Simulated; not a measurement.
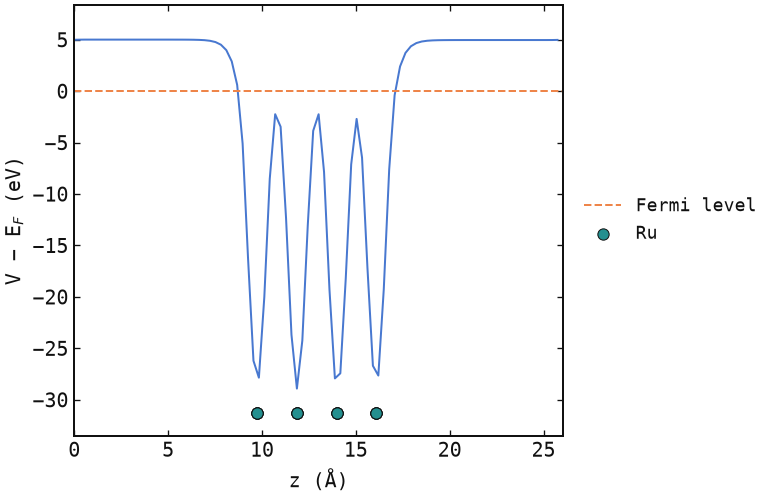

Plane-averaged electrostatic potential energy of an electron across the slab; circles at the bottom mark the heights of the atoms.

System: a (001) slab cut from Ru (P6_3/mmc), 16 atoms in the cell, the slab at its places in the relaxed adsorbed structure.

```cif
data_structure
_symmetry_space_group_name_H-M 'P 1'
_symmetry_Int_Tables_number 1
_cell_length_a 5.3952
_cell_length_b 5.3952
_cell_length_c 26.0336
_cell_angle_alpha 90.000
_cell_angle_beta 90.000
_cell_angle_gamma 120.000
_cell_volume 656.26
loop_
_atom_site_label
_atom_site_type_symbol
_atom_site_fract_x
_atom_site_fract_y
_atom_site_fract_z
_atom_site_occupancy
Ru1 Ru 0.33333 0.16667 0.30729 1
Ru2 Ru 0.33333 0.66667 0.30729 1
Ru3 Ru 0.83333 0.16667 0.30729 1
Ru4 Ru 0.83333 0.66667 0.30729 1
Ru5 Ru 0.16667 0.33333 0.38922 1
Ru6 Ru 0.16667 0.83333 0.38922 1
Ru7 Ru 0.66667 0.33333 0.38922 1
Ru8 Ru 0.66667 0.83333 0.38922 1
Ru9 Ru 0.33361 0.16632 0.47179 1
Ru10 Ru 0.33361 0.66719 0.47178 1
Ru11 Ru 0.83267 0.16622 0.47176 1
Ru12 Ru 0.83329 0.66662 0.47137 1
Ru13 Ru 0.16682 0.33325 0.55135 1
Ru14 Ru 0.16650 0.83326 0.55098 1
Ru15 Ru 0.66659 0.33366 0.55097 1
Ru16 Ru 0.66669 0.83270 0.55100 1
```

Level of theory: DFT PBE+D3(BJ), scalar-relativistic, plane waves, PAW, no spin polarisation, 4×4×1 k mesh, 420 eV cutoff.

### What is the work function?

The work function is 4.96 eV on the top face and 5.01 eV on the bottom face. The two vacuum levels nearly agree, so the slab has next to no dipole along its normal.

### How thick are slab and vacuum?

The outermost atoms are 6.4 Å apart, which leaves 19.7 Å of vacuum in a cell 26.0 Å high.

The atoms aren't at rest in this cell (largest force 0.6 eV/Å), so the relaxed material can differ.

Run time: the PBE+D3(BJ) single point behind this (16 atoms in its input) needed 21 s of wall time on 4 threads of Intel Xeon Platinum 8375C (Ice Lake), with a peak memory of 2.2 GiB. The command was `dft run input.yaml --threads 4 --pin off --max-ram 10240MiB --backend cpu --events-out ev --progress --plain --runs-dir out`. The host was shared, and the program was a development build.
